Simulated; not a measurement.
# The band structure of AlN under strain

AlN (space group F4̄3m, No. 216), a = 4.368 Å. Calculated with the LDA functional (a plane-wave cutoff of 420 eV and 8 × 8 × 8 k-points). Changes of the cell edges count from the unstrained cell. Each panel has its zero at its own valence-band top.

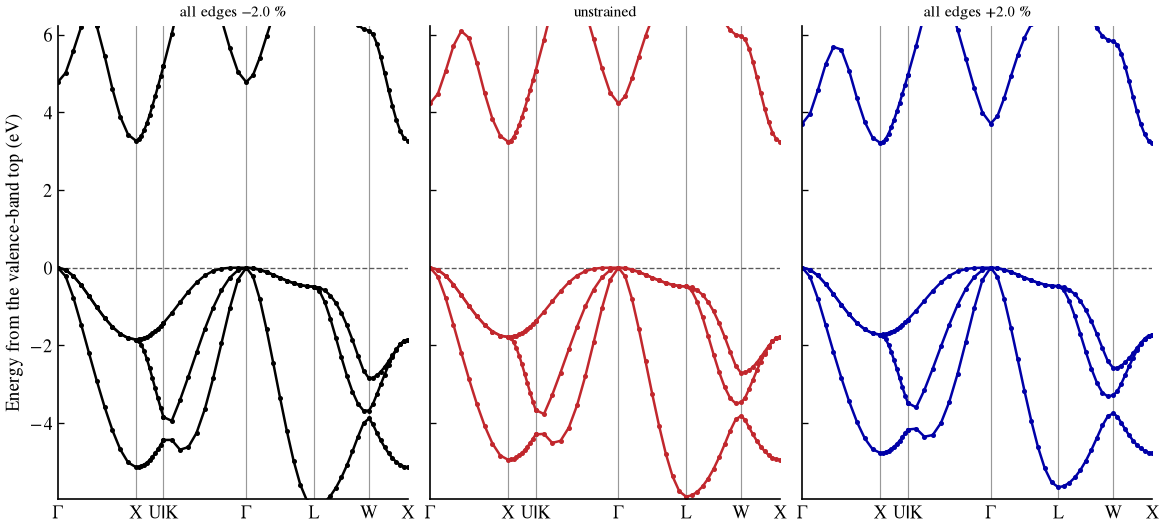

```
            cell  gap on the path (eV)  smallest vertical gap (eV)                                     valence top  conduction bottom
all edges −2.0 %                  3.27                        4.78  between Γ and K (about 10 % of the way from Γ)                  X
      unstrained                  3.24                        4.23                                               Γ                  X
all edges +2.0 %                  3.21                        3.71                                               Γ                  X
```

The gap on this path is largest at all edges −2.0 %, 3.27 eV, and smallest at all edges +2.0 %, 3.21 eV. LDA as a rule gives too small a gap, so the measured one is probably larger. AlN normally takes another structure (P6₃mc).

Wall times of the underlying runs (SCF and bands, LDA, AlN, 2 atoms, k-mesh 8×8×8, cutoff 420 eV): 3 runs, 0.76 to 0.8 s each, on 14 threads of Arm Neoverse V2, shared host.
